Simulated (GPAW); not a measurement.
A computed Ag L₃-edge spectrum of one site in a crystal of Ag and Cl. Method: GPAW, LDA, excited-electron core hole (neutral cell) in a small cell, dipole transitions, broadening that rises with energy.

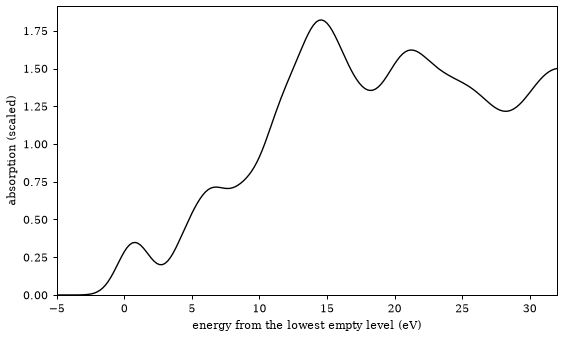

Energy from the lowest empty level; intensity scaled to a mean of 1 over the first 20 eV.

Q: Which coordination does this site have, and which formal oxidation state?

At an L edge the dipole rule selects empty d and s states; the absorber's d shell is nominally full, so the onset shows only d character mixed into the empty bands. It is atom 1 of AgCl (Pm-3m), with 8 Cl at 2.97 Å (cubic, site symmetry m-3m); the mean formal oxidation state of Ag is 1. Its main maxima below 30 eV lie at 0.8 eV (0.35), 14.6 eV (1.82) and 21.2 eV (1.62), with a pre-edge feature at 0.8 eV. A near-edge spectrum doesn't fix the structure by itself; it is matched against candidates. Only the L₃ part is meant: spin–orbit coupling of the core level isn't computed and the L₂ copy isn't added. The script folds with a Gaussian, whereas the core hole's own line is a Lorentzian, so the onset is too steep and the first peak too high. The unit cell's mesh shows no gap over 0.35 eV. That is right for a metallic compound; for a small-gap or correlated insulator it would be the fault of the functional or of the assumed magnetic order, and the hole would be screened too well. Lifetime broadening is put in by hand, and intensities beyond about 20 eV depend on it and on the partial waves. The structure is a computed Materials Project entry and may be a hypothetical form.

Wall times of the underlying runs (GPAW, LDA, AgCl, cutoff 430 eV), all on 4 MPI ranks of Arm Neoverse V1, shared host:

| run | atoms | k-mesh | spectrum's k-mesh | empty bands | core hole | wall time |
| --- | --- | --- | --- | --- | --- | --- |
| SCF | 2 | 7×7×7 | – | – | – | 7.4 s |
| core-level spectrum | 16 | 4×4×4 | 4×4×4 | 195 | XCH | 5.8 min |

[Hosts, paths, dates, database ids (printed as entryN), source tags and the programs' standing remarks are cut or masked in the printed files.]

[Lists of maxima count a maximum above −3 eV only where it reaches 4 % of the highest in the window and stands out from its surroundings by 2 % of it (1.5 % where it reaches 55 %); shoulders and weaker maxima are passed over, and of the rest the first, up to two pre-edge ones and the few strongest are named.]
